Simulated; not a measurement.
# The AlAs/GaAs superlattice along [001]: levels across the interface, part 2 of 3

Aim: core levels and layer-resolved states across the AlAs/GaAs superlattice along [001].

DFT, LDA, plane-wave PAW, default files, scalar-relativistic.

So far: The starting structure; Relaxing the atoms.

### Step 3. Bands by layer

The main run: states along the in-plane path, weighed by the side they lie on, with the projected DOS and the planar potential.

input.yaml reads:

```yaml
crystal:
  lattice:
    - [4.0027900669, 0.0, 0.0]
    - [0.0, 4.0027900669, 0.0]
    - [0.0, 0.0, 22.2675857311]
  atoms:
    - { symbol: Al, position: [0.0, 0.0, -0.0004810362] }
    - { symbol: As, position: [0.5, 0.0, 0.0622639821] }
    - { symbol: Al, position: [0.5, 0.5, 0.1250447078] }
    - { symbol: As, position: [0.0, 0.5, 0.1878292952] }
    - { symbol: Al, position: [0.0, 0.0, 0.2506135873] }
    - { symbol: As, position: [0.5, 0.0, 0.3133920897] }
    - { symbol: Al, position: [0.5, 0.5, 0.3761354435] }
    - { symbol: As, position: [0.0, 0.5, 0.4386846326] }
    - { symbol: Ga, position: [0.0, 0.0, 0.5011605947] }
    - { symbol: As, position: [0.5, 0.0, 0.563407821] }
    - { symbol: Ga, position: [0.5, 0.5, 0.6256064036] }
    - { symbol: As, position: [0.0, 0.5, 0.6878309609] }
    - { symbol: Ga, position: [0.0, 0.0, 0.7500561619] }
    - { symbol: As, position: [0.5, 0.0, 0.8122549567] }
    - { symbol: Ga, position: [0.5, 0.5, 0.8745013062] }
    - { symbol: As, position: [0.0, 0.5, 0.9369738462] }
kpoints:
  mp_grid: { grid: [6, 6, 2] }
scf:
  occupations: { method: fermi_dirac, width: 0.02 }
  n_extra_bands: 19
hamiltonian:
  xc: lda
  pseudopotentials: { kind: paw }
output:
  forces: true
  stress: true
  write_potential: true
  volumetric_format: []
  efg: { contact_densities: true }
  dos:
    projected: true
    de: 0.05
    e_range: [-30, 12]
    nscf_kmesh: { grid: [10, 10, 2] }
    method: { smearing: { sigma: 0.1, scheme: gaussian } }
  eigenstates:
    kpoints:
      - [0.5, 0.5, 0.0]
      - [0.46428571, 0.46428571, 0.0]
      - [0.42857143, 0.42857143, 0.0]
      - [0.39285714, 0.39285714, 0.0]
      - [0.35714286, 0.35714286, 0.0]
      - [0.32142857, 0.32142857, 0.0]
      # [... 26 more points ...]
      - [0.5, 0.4, 0.0]
      - [0.5, 0.45, 0.0]
    e_range: [-8.0, 6.0]
    unfold:
      supercell_matrix: [[1, 0, 0], [0, 1, 0], [0, 0, 1]]
      layers: { axis: 3, edges: [0.12775, 0.31033, 0.62791, 0.81033] }
```

Launch:

```
$ dft run input.yaml --threads 4 --pin off --max-ram 10240MiB --backend cpu --events-out ev --progress --plain --runs-dir out
```

Numbers of over 12 decimals in the logs are rounded to 6 here.

What it wrote:

```text
Warning: the atoms were moved onto the symmetric positions of the space group found under crystal.symmetry.tolerance 1.0e-5 (fractional; no operation is sought that the atoms, as they stand in a round, miss by more than twice it, and no atom is moved by as much as it), and the run uses the moved positions. Before a round's move an operation carried an atom to 1.10e-4 Å from where it should land, the largest such dist [...]
[...]
Crystal: 16 atoms, lattice volume = 356.779 Å³
Basis set: ecut = 420 eV, 6987 PW (Γ)
Bands: 111, of which v1, the nominal top of the filled ones, is band 92 counted from 1 (91 counted from 0)
Symmetry: 8 space group operations
[...]
k-points: 20 of 72
[...]
SCF iter   1: F=—  HF=-55075.091862 eV  |F-HF|=—  |Δ(HF+E_count)|=         —  Δρ=4.52e-3  dr2=4.48e-2  ethr=1.77e-3  ⟨swp⟩=6.2  Hψ=8234  notcnv=0  defer=37
[...]
SCF iter   8: F=-55075.072354 eV  HF=-55075.072354 eV  |F-HF|=9.12e-8  |Δ(HF+E_count)|=   4.63e-8  Δρ=3.69e-6  dr2=5.07e-8  ethr=5.43e-11  ⟨swp⟩=14.2  Hψ=18005  notcnv=0
SCF 1 converged in 8 iterations: F = -55075.072354 eV  dr2 = 5.07e-8
[...]
NSCF: frozen V_eff on 42 k-points
[...]
SCF converged after 8 iterations
Free energy (F): -55075.072354 eV
[...]
Internal energy: -55075.072354 eV  (E = F + TS)
E sigma→0 (E₀):  -55075.072354 eV
Fermi energy:    7.743728 eV
[...]
--- Forces (eV/Å), atoms counted from 1 ---
  atom   1  Al     0.00000000    -0.00000000    -0.00094044
  atom   2  As    -0.00000000    -0.00000000     0.00059237
  atom   3  Al     0.00000000    -0.00000000     0.00055879
  atom   4  As    -0.00000000    -0.00000000     0.00000000
  atom   5  Al     0.00000000     0.00000000    -0.00055879
  atom   6  As    -0.00000000     0.00000000    -0.00059237
  atom   7  Al     0.00000000     0.00000000     0.00094044
  atom   8  As    -0.00000000    -0.00000000     0.00153068
  atom   9  Ga     0.00000000     0.00000000    -0.00004283
  atom  10  As    -0.00000000     0.00000000    -0.00052969
  atom  11  Ga     0.00000000     0.00000000    -0.00033646
  atom  12  As    -0.00000000     0.00000000     0.00000000
  atom  13  Ga     0.00000000    -0.00000000     0.00033646
  atom  14  As    -0.00000000     0.00000000     0.00052969
  atom  15  Ga     0.00000000     0.00000000     0.00004283
  atom  16  As    -0.00000000     0.00000000    -0.00153068
  max |Σ_I F_I| component: 1.13e-15 eV/Å
--- Stress (GPa, compression-positive) ---
       -0.769376       0.000000       0.000000
        0.000000      -0.769376       0.000000
        0.000000       0.000000       0.002776
  P = ⅓ Tr σ = -0.5120 GPa (-5.120 kbar)
--- PAW observables at the nuclei: V_zz in 10²¹ V/m², potentials from the cell's mean, atoms counted from 1 ---
  atom   1  Al V_zz =    -0.187136   η = 0.8267   by run symmetry: allowed
            electrostatic potential = -1228.769584 V   contact ρ = 9985.221572 e/Å³
  atom   2  As V_zz =    -0.147536   η = 0.2025   by run symmetry: allowed
            electrostatic potential = -4514.198862 V   contact ρ = 234341.456916 e/Å³
  atom   3  Al V_zz =    +0.146627   η = 0.0007   by run symmetry: allowed
            electrostatic potential = -1228.700629 V   contact ρ = 9985.164614 e/Å³
  atom   4  As V_zz =    -0.045306   η = 0.0000   by run symmetry: allowed
            electrostatic potential = -4514.196031 V   contact ρ = 234341.311147 e/Å³
  atom   5  Al V_zz =    +0.146627   η = 0.0007   by run symmetry: allowed
            electrostatic potential = -1228.700629 V   contact ρ = 9985.164614 e/Å³
  atom   6  As V_zz =    -0.147536   η = 0.2025   by run symmetry: allowed
            electrostatic potential = -4514.198862 V   contact ρ = 234341.456916 e/Å³
  atom   7  Al V_zz =    -0.187136   η = 0.8267   by run symmetry: allowed
            electrostatic potential = -1228.769584 V   contact ρ = 9985.221572 e/Å³
  atom   8  As V_zz =    -4.837614   η = 0.9664   by run symmetry: allowed
            electrostatic potential = -4514.044415 V   contact ρ = 234344.362501 e/Å³
  atom   9  Ga V_zz =    +0.504636   η = 0.9338   by run symmetry: allowed
            electrostatic potential = -4130.109888 V   contact ρ = 186469.808460 e/Å³
  atom  10  As V_zz =    +0.184554   η = 0.7145   by run symmetry: allowed
            electrostatic potential = -4513.860172 V   contact ρ = 234347.664205 e/Å³
  atom  11  Ga V_zz =    +0.572385   η = 0.0423   by run symmetry: allowed
            electrostatic potential = -4130.135965 V   contact ρ = 186470.085927 e/Å³
  atom  12  As V_zz =    -0.064957   η = 0.0000   by run symmetry: allowed
            electrostatic potential = -4513.862932 V   contact ρ = 234347.802016 e/Å³
  atom  13  Ga V_zz =    +0.572385   η = 0.0423   by run symmetry: allowed
            electrostatic potential = -4130.135965 V   contact ρ = 186470.085927 e/Å³
  atom  14  As V_zz =    +0.184554   η = 0.7145   by run symmetry: allowed
            electrostatic potential = -4513.860172 V   contact ρ = 234347.664205 e/Å³
  atom  15  Ga V_zz =    +0.504636   η = 0.9338   by run symmetry: allowed
            electrostatic potential = -4130.109888 V   contact ρ = 186469.808460 e/Å³
  atom  16  As V_zz =    -4.837614   η = 0.9664   by run symmetry: allowed
            electrostatic potential = -4514.044415 V   contact ρ = 234344.362501 e/Å³
--- Band table (eV; the first three rows and the last of 20) ---
  k-point 0: bands = [... 88 lower, 6.5615, 7.2012, 7.2012, 7.2451, 8.2384, 8.3833, 8.5951, 8.7162, ... 15 higher]
  k-point 1: bands = [... 88 lower, 6.8413, 6.8413, 7.1256, 7.1256, 8.3342, 8.6058, 8.6664, 8.8685, ... 15 higher]
  k-point 2: bands = [... 88 lower, 6.5713, 6.7955, 6.8597, 7.1006, 8.7913, 9.1079, 9.1480, 9.2100, ... 15 higher]
  k-point 19: bands = [... 88 lower, 4.5974, 4.6090, 4.6191, 4.6367, 8.6472, 8.7070, 8.9767, 9.0087, ... 15 higher]
```

Elapsed: 2.6 min, on 4 threads of Arm Neoverse V1, shared host; peak memory 1.9 GiB.

This step gave:

```yaml
free_energy: -55075.0724 eV
symmetry_operations: 8
pressure: -0.5120 GPa
gap_on_the_k_mesh: 0.9933 eV
zero_of_energy: valence-band maximum
share_of_occupied_states_in_no_projected_shell: 0.0033 of the occupied states in the window
```

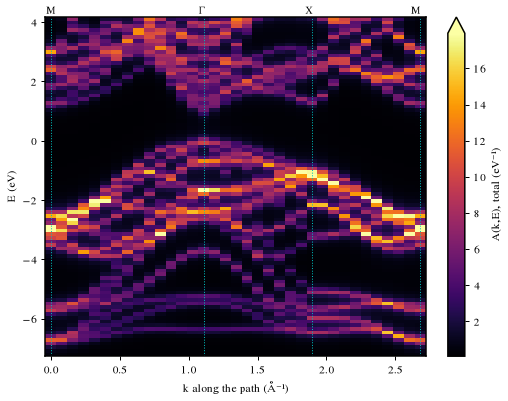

A(k,E), total over k along the path and E. Zero: valence-band maximum.

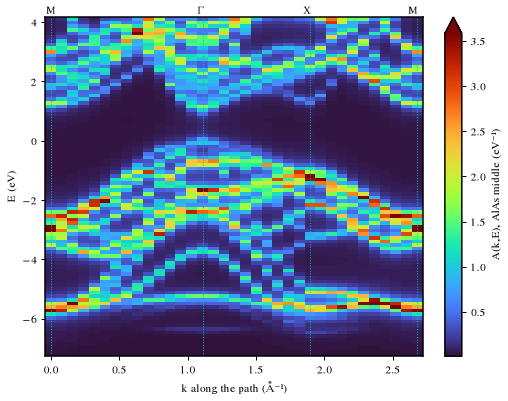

A(k,E), AlAs middle over k along the path and E. Zero: valence-band maximum.

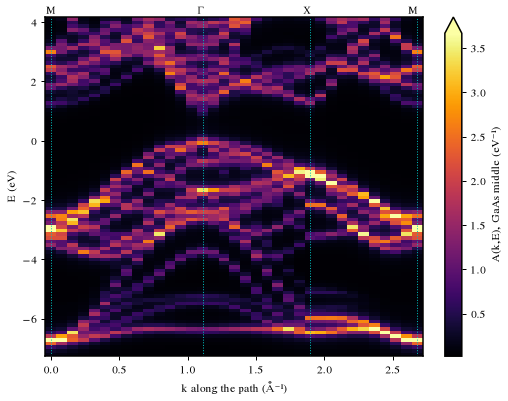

A(k,E), GaAs middle over k along the path and E. Zero: valence-band maximum.

Peaks of A(k,E) at the labelled points: for each region the eleven nearest the zero at most, each over 6 % of that point's highest, less those above the energy where the solved bands run out; weight and spread sum the levels within three half widths or 0.3 eV, so near peaks share levels. Peaks of the spectral function, the first 40 of 83 rows:

```csv
point,weight on,E (eV),A (1/eV),weight near the peak,rms spread of levels (eV)
M,total,-3.5,9.437,4,0.138
M,total,-3.22,11.94,8,0.196
M,total,-3.02,22.69,10,0.118
M,total,-2.92,22.39,8,0.06
M,total,-2.5,16.9,4,0.004
M,total,1.24,7.947,2,0.015
M,total,1.84,8.489,2,0
M,total,2.44,13.43,4,0.043
M,total,3.04,15.86,4,0.011
M,AlAs middle,-3.5,1.945,0.698,0.134
M,AlAs middle,-3.22,1.793,1.341,0.209
M,AlAs middle,-3,3.873,1.705,0.112
M,AlAs middle,-2.92,4.197,1.437,0.06
M,AlAs middle,-2.5,3.296,0.784,0.003
M,AlAs middle,1.24,2.066,0.529,0.015
M,AlAs middle,1.84,1.343,0.312,0
M,AlAs middle,2.44,2.309,0.657,0.039
M,AlAs middle,3.04,3.063,0.767,0.011
M,GaAs middle,-3.5,1.506,0.776,0.134
M,GaAs middle,-3.22,2.628,1.591,0.181
M,GaAs middle,-3.02,4.445,1.957,0.121
M,GaAs middle,-2.5,2.852,0.671,0.003
M,GaAs middle,1.24,0.879,0.216,0.014
M,GaAs middle,1.84,1.692,0.404,0
M,GaAs middle,2.46,2.82,0.786,0.034
M,GaAs middle,3.02,2.857,0.72,0.011
Γ,total,-2.36,17.07,6,0.121
Γ,total,-1.68,20.22,6,0.042
Γ,total,-0.72,14.16,4,0.032
Γ,total,-0.04,11.52,3,0.021
Γ,total,1,5.568,2,0.072
Γ,total,1.14,5.969,3,0.146
Γ,total,1.36,6.434,3,0.138
Γ,total,1.46,6.359,3,0.158
Γ,total,1.74,5.611,4,0.212
Γ,total,1.98,9.018,3,0.12
Γ,total,2.32,8.15,2,0.026
Γ,AlAs middle,-2.6,1.262,1.109,0.103
Γ,AlAs middle,-2.36,3.694,1.109,0.103
Γ,AlAs middle,-1.68,3.983,1.178,0.04
```

The DOS has structure finer than the step of the table below, so its rows give means over 2 eV, whole bins alone (the curve runs from -16.7 to 3.92 eV). Peaks (eV: height): total -14.7: 147; As 4p -5.5: 6.02, -3.5: 6.49, -2.4: 8.86, -1.6: 8.90; As 4s -10.6: 9.05, 2.5: 1.47; Ga 4p -3.5: 1.85, -2.4: 2.13, -2.1: 1.98, 2.5: 2.18; Al 3p -10.6: 1.81, -2.4: 2.09, 2.5: 2.56, 3.0: 2.22.

Table of DOS by E, zero at the valence-band maximum; means over each step; 7 of 8 lines; values in states/eV/cell:

| E (eV) | total | As 4p | As 4s | Ga 4p | Al 3p | Ga 4s | Al 3s |
| --- | --- | --- | --- | --- | --- | --- | --- |
| -14 | 19.8 | 0.0664 | 0.117 | 0.0197 | 0.00293 | 0.00487 | 8.4e-4 |
| -12 | 3.00 | 0.0926 | 1.70 | 0.289 | 0.275 | 0.346 | 0.246 |
| -10 | 5.00 | 0.0754 | 3.32 | 0.560 | 0.601 | 0.181 | 0.153 |
| -8 | 0 | 5.6e-5 | 0 | 0 | 0 | 6.7e-5 | 0 |
| -6 | 5.69 | 2.74 | 0.276 | 0.244 | 0.230 | 1.32 | 0.842 |
| -4 | 5.07 | 2.88 | 0.279 | 0.668 | 0.625 | 0.242 | 0.333 |
| -2 | 11.4 | 7.52 | 0.152 | 1.68 | 1.57 | 0.157 | 0.178 |
| 0 | 1.90 | 1.47 | 0.00948 | 0.235 | 0.137 | 0.00956 | 0.00917 |
| 2 | 6.47 | 1.35 | 0.786 | 1.04 | 1.23 | 0.797 | 0.586 |

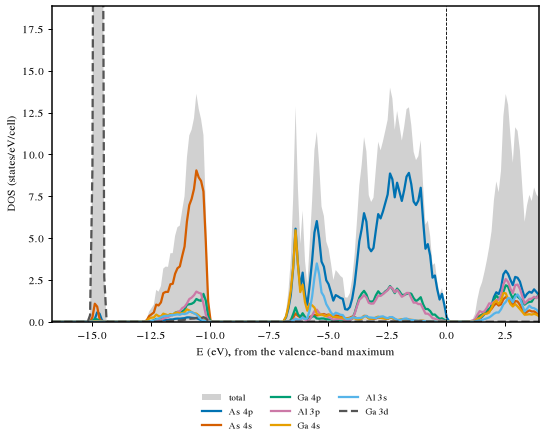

DOS, plotted against E. The peaks of deep states run off the scale.

Simulated valence spectra by photon energy, shown to 13 eV, since a deeper line would dwarf them at some energies; the 100 % can be that line's tail at the edge; this run's widths, added to any smearing of the DOS itself: Gaussian 0.15 eV, Lorentzian 0.1 eV plus 0.03 an eV of depth. Intensity against binding energy, zero at the valence-band maximum; values in % of the maximum within 13 eV:

| binding energy (eV) | 21.2 eV | 40.8 eV | 1486.7 eV | 2984.3 eV | 5414.7 eV |
| --- | --- | --- | --- | --- | --- |
| -1 | 1.03 | 1.29 | 1.00 | 0.654 | 0.448 |
| 0 | 9.62 | 8.63 | 6.40 | 4.35 | 2.78 |
| 1 | 75.5 | 68.3 | 48.1 | 33.2 | 21.2 |
| 2 | 94.7 | 93.2 | 62.3 | 43.5 | 28.3 |
| 3 | 66.7 | 71.8 | 48.0 | 34.5 | 23.7 |
| 4 | 24.5 | 32.0 | 22.6 | 17.5 | 13.4 |
| 5 | 30.5 | 50.8 | 32.4 | 25.7 | 20.3 |
| 6 | 28.7 | 47.0 | 37.1 | 31.6 | 26.9 |
| 7 | 4.79 | 8.93 | 7.90 | 6.51 | 5.61 |
| 8 | 1.09 | 3.82 | 3.75 | 2.77 | 2.38 |
| 9 | 0.714 | 5.45 | 5.88 | 4.72 | 4.35 |
| 10 | 2.28 | 31.7 | 37.0 | 35.9 | 35.6 |
| 11 | 4.70 | 75.2 | 81.7 | 80.5 | 79.9 |
| 12 | - | 32.6 | 34.6 | 30.0 | 28.6 |

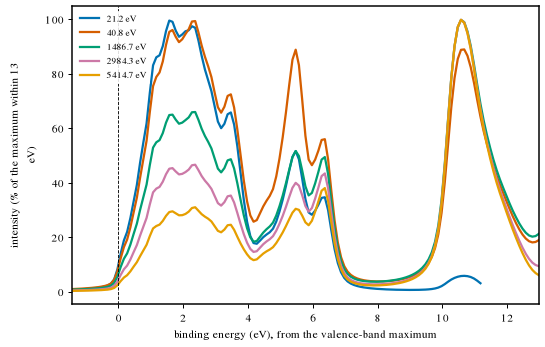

Intensity against binding energy.

Maxima picked by a test of local sharpness, so broad peaks and shoulders can be missing; peaks within 0.45 eV of a curve's cut are left out. Valence peaks, by row:

```
photon energy (eV)  binding energy (eV)  height (% of the maximum within 13 eV)  main shell  its share (%)
              21.2                10.65                                   5.886       Ga 4p          50.28
              21.2                6.351                                   35.26       As 4p          94.85
              21.2                5.451                                   51.76       As 4p          92.49
              21.2                3.451                                   66.33       As 4p          91.84
              21.2                2.301                                   97.85       As 4p          93.15
              21.2                1.601                                     100       As 4p          94.29
              40.8                14.75                                   552.3       Ga 3d          99.12
              40.8                10.65                                   89.28       As 4s          67.63
              40.8                6.351                                    56.9       As 4p           45.5
              40.8                5.451                                   89.08       Al 3s          42.33
              40.8                3.451                                   73.08       As 4p          64.52
              40.8                2.351                                     100       As 4p          70.34
              40.8                1.651                                   96.45       As 4p           75.4
              1487                14.75                                   626.7       Ga 3d          99.13
              1487                 10.6                                     100       As 4s          84.87
              1487                6.351                                   50.13       Ga 4s           45.9
              1487                5.501                                   51.77       As 4p          54.34
              1487                3.451                                   49.09       As 4p          73.13
              1487                2.351                                   66.44       As 4p          80.61
              1487                1.651                                   65.32       As 4p          84.76
              2984                14.75                                   182.4       Ga 3d          97.05
              2984                 10.6                                     100       As 4s          90.73
              2984                6.351                                   44.02       Ga 4s           54.7
              2984                5.501                                   40.14       As 4p          48.34
              2984                3.451                                   35.67       As 4p          69.42
              2984                2.351                                   46.95       As 4p          78.68
              2984                1.651                                   45.59       As 4p          83.78
              5415                14.75                                   59.69       Ga 3d          91.31
              5415                 10.6                                     100       As 4s          93.25
              5415                6.351                                   38.55       Ga 4s          63.02
              5415                5.501                                   30.64       As 4p          39.46
              5415                3.451                                   24.87       As 4p          62.04
              5415                2.351                                   31.23       As 4p          73.71
              5415                1.651                                   29.64       As 4p          80.28
```

The planar mean, electrostatic potential oscillates, so the rows of the table below give means over windows of 2 Å about each position, cut where the curve ends. Its first 14 maxima inside the range that stand out by 2 % of the span (Å: eV): 1.3: -0.205, 2.8: -1.37, 4.2: -0.189, 5.6: -1.38, 7.0: -0.179, 8.3: -1.38, 9.8: -0.120, 10.8: -2.14, 12.6: -0.131, 14.3: -2.17, 15.3: -0.0811, 16.5: -2.18, 18.1: -0.0835, 19.7: -2.14. Its first 14 minima: 0.7: -2.30, 2.1: -2.35, 3.4: -2.33, 4.9: -2.36, 6.2: -2.35, 7.7: -2.35, 9.1: -2.40, 10.5: -2.37, 11.7: -2.40, 13.4: -2.41, 14.5: -2.43, 16.0: -2.42, 17.4: -2.43, 18.9: -2.43.

From the valence-band maximum. Planar mean, electrostatic potential against z; means over each step:

| z (Å) | planar mean, electrostatic potential (eV) |
| --- | --- |
| 0 | -1.83 |
| 2 | -1.34 |
| 4 | -1.46 |
| 6 | -1.55 |
| 8 | -1.60 |
| 10 | -1.49 |
| 12 | -1.50 |
| 14 | -2.13 |
| 16 | -1.56 |
| 18 | -1.50 |
| 20 | -1.70 |
| 22 | -1.68 |

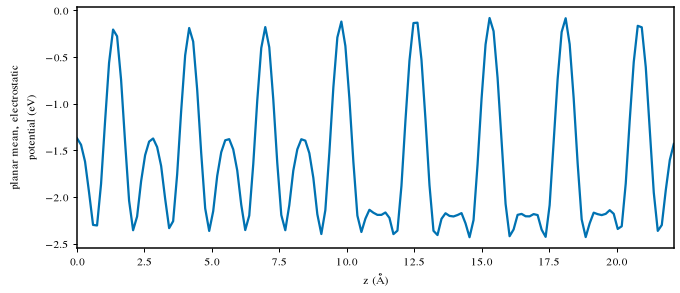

Planar mean, electrostatic potential against z.

The intensity has structure finer than the step of the table below, so its rows give means over 2 eV, whole bins alone (the curve runs from -16.7 to 1.42 eV). Peaks (eV: height): Al K-beta -10.7: 55.8, -2.3: 100.0; Al K-beta, E along x -10.7: 56.3, -2.3: 100; Al K-beta, E along y -10.7: 56.3, -2.3: 100; Al K-beta, E along z -10.7: 54.7, -2.3: 99.4; Al L2,3 -11.0: 22.9, -5.4: 99.0.

Shapes are the site's partial DOS without matrix elements, which overweights lines from ligand s bands. Table of intensity by emission energy less the core level's binding energy, zero at the valence-band maximum; means over each step; 7 of 15 lines; values in % of the unpolarised maximum:

| emission energy less the core level's binding energy (eV) | Al K-beta | Al K-beta, E along x | Al K-beta, E along y | Al K-beta, E along z | Al L2,3 | As K-beta valence | As K-beta valence, E along x |
| --- | --- | --- | --- | --- | --- | --- | --- |
| -14 | 2.03 | 2.03 | 2.03 | 2.03 | 0.560 | 2.88 | 2.90 |
| -12 | 20.1 | 20.3 | 20.3 | 19.8 | 12.7 | 4.50 | 4.52 |
| -10 | 30.1 | 30.3 | 30.3 | 29.7 | 8.23 | 6.90 | 6.94 |
| -8 | 3.65 | 3.73 | 3.73 | 3.50 | 0.887 | 15.2 | 15.4 |
| -6 | 14.6 | 14.6 | 14.6 | 14.5 | 41.8 | 41.8 | 42.1 |
| -4 | 42.6 | 42.6 | 42.6 | 42.6 | 21.6 | 67.4 | 67.6 |
| -2 | 86.0 | 86.4 | 86.4 | 85.0 | 9.96 | 94.6 | 94.4 |
| 0 | 15.4 | 15.4 | 15.4 | 15.2 | 0.774 | 46.7 | 46.1 |

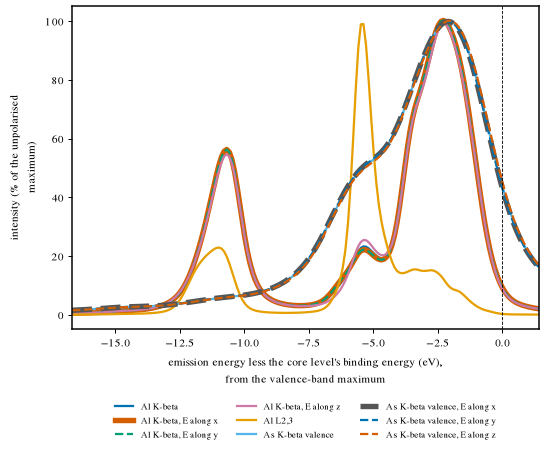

Intensity, plotted against emission energy less the core level's binding energy.

The spectra weight each projected shell by its atomic cross section (Dirac–Hartree–Slater) and angular factor, for linear light with the analyser at 0° from the polarisation. Broadening, on top of any smearing of the DOS itself: a Gaussian of 0.15 eV and a Lorentzian of 0.1 eV plus 0.03 times the binding energy (full widths), Fermi edge at 20 K. Curves are cut 10 eV under the photon energy, above any shell that the free atom's threshold puts out of reach, or at the lower edge of the window: 11.2 eV at 21.2 eV, 16.7 eV at 40.8 eV, 16.7 eV at 1486.7 eV, 16.7 eV at 2984.3 eV and 16.7 eV at 5414.7 eV. Dipole terms alone, which is rough above 3 keV; no background, satellites or final-state effects.

Share of each shell in the spectrum's area (%), by photon energy:

```
shell  21.2 eV  40.8 eV  1486.7 eV  2984.3 eV  5414.7 eV
Al 3s      1.2      6.0        1.8        2.5        2.7
Al 3p      0.3      5.2        0.3        0.2        0.1
As 4s      0.1     10.6       15.4       31.2       46.9
As 4p     92.3     24.4       19.4       25.3       23.1
Ga 4s      0.1      3.4        3.8        7.5       11.1
Ga 4p      6.0      1.9        2.0        2.4        2.1
Ga 3d      0.0     48.6       57.4       31.0       14.0
```

Cross sections used, in Mb an electron:

```
shell  21.2 eV  40.8 eV  1486.7 eV  2984.3 eV  5414.7 eV
Al 3s     0.15     0.15     3.5e-4     6.3e-5     1.3e-5
Al 3p    0.070     0.10     4.0e-5     3.8e-6     4.4e-7
As 4s   0.0061    0.082     9.1e-4     2.4e-4     6.7e-5
As 4p      1.3     0.10     5.2e-4     9.4e-5     1.8e-5
Ga 4s   0.0091    0.067     5.8e-4     1.5e-4     4.1e-5
Ga 4p     0.35    0.035     2.1e-4     3.6e-5     6.6e-6
Ga 3d        -     0.40     0.0015     1.2e-4     1.1e-5
```

[end of part 2 of 3]

[Logs are printed without paths, hosts, clocks, repeated set-up lines and the standing remarks that a program may print on its own settings, such as how far it seeks lower states.]

[Hosts, paths, dates, database ids (printed as entryN), source tags and the programs' standing remarks are cut or masked in the printed files.]

[Maps of the electrostatic potential energy from the program leave out the sawtooth potential of an applied field or a dipole correction, so their vacuum need not be flat; work functions include it.]
